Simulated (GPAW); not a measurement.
# A resonance of the Ni K edge of Ni (Nickel, Fm-3m) against bond length

The cell was scaled uniformly, with the atoms at fixed fractional places, and the Ni K spectrum of atom 1 (12 Ni at 2.49 Å (cuboctahedral, site symmetry m-3m) at V × 1) was computed each time (GPAW, RPBE, excited-electron core hole (neutral cell), 13-atom cell with 5.6 Å between holes, 7×7×7 k points, dipole transitions, Gaussian full width 1.44 eV up to 4 eV, rising linearly to 3.5 eV at 25 eV). One of the maxima over 12 eV that can be followed through the series is drawn at random; its energy counts from each run's own zero, the lowest empty level, and is refined by a parabola through three grid points.

| volume | nearest distance R (Å) | maximum (eV) |
| --- | --- | --- |
| V × 0.94 | 2.441 | 15.67 |
| V × 0.97 | 2.467 | 15.37 |
| V × 1 | 2.492 | ? |
| V × 1.03 | 2.516 | 14.82 |
| V × 1.06 | 2.541 | 14.56 |

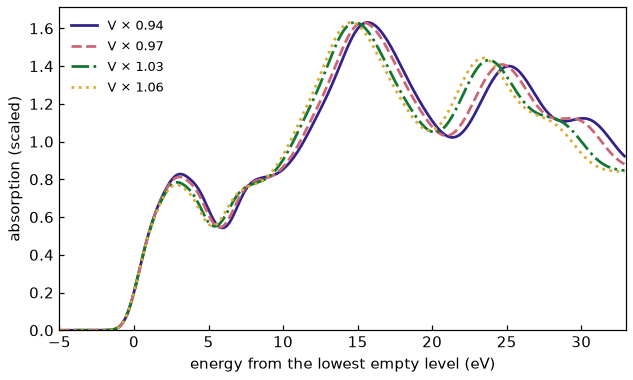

The spectra of the runs whose value is given.

Question: A scattering resonance should follow E = a + b/R². Fit this to the given rows and predict the maximum at V × 1.

With x = 1/R²: 0.16783, 0.16431, 0.15797 and 0.15488 Å⁻², mean 0.16125; the mean of E is 15.105 eV. Σ(x − x̄)(E − Ē) = 0.008935 and Σ(x − x̄)² = 0.000104, so b = 85.9 eV Å² and a = 15.105 − 85.9 × 0.16125 = 1.25 eV. The line passes the given rows within 0.00 eV. At R = 2.492 Å, x = 0.16103 and E = 15.09 eV. The run gives 15.09 eV: the interpolation misses by -0.00 eV, against a total move of 1.11 eV over the series. The offset a shouldn't be read as the rule's energy origin: the zero itself moves with volume. Over so small a range of R any smooth trend fits this form. The hole lies in one spin channel, while the script sums the empty states of both and takes the lower zero; where the two channels are split, this blurs and shifts the curve. Quadrupole 1s→3d transitions, which feed the pre-edge, are not in the dipole spectrum.

Measured cost of this study's runs, whether or not they are used above (GPAW, RPBE, spin-polarised, Ni, cutoff 430 eV), all on 4 MPI ranks of AMD EPYC 9R45 (Zen 5), shared host:

| run | atoms | k-mesh | spectrum's k-mesh | empty bands | core hole | wall time |
| --- | --- | --- | --- | --- | --- | --- |
| SCF | 1 | 12×12×12 | – | – | – | 4 s |
| core-level spectrum | 13 | 5×5×5 | 7×7×7 | 153 | XCH | 6 min |
| core-level spectrum | 13 | 5×5×5 | 7×7×7 | 148 | XCH | 5.8 min |
| core-level spectrum | 13 | 5×5×5 | 7×7×7 | 150 | XCH | 6.5 min |
| core-level spectrum | 13 | 5×5×5 | 7×7×7 | 155 | XCH | 6.8 min |
| core-level spectrum | 13 | 5×5×5 | 7×7×7 | 158 | XCH | 6.5 min |

[Hosts, paths, dates, database ids (printed as entryN), source tags and the programs' standing remarks are cut or masked in the printed files.]

[Lists of maxima count a maximum above −3 eV only where it reaches 4 % of the highest in the window and stands out from its surroundings by 2 % of it (1.5 % where it reaches 55 %); shoulders and weaker maxima are passed over, and of the rest the first, up to two pre-edge ones and the few strongest are named.]
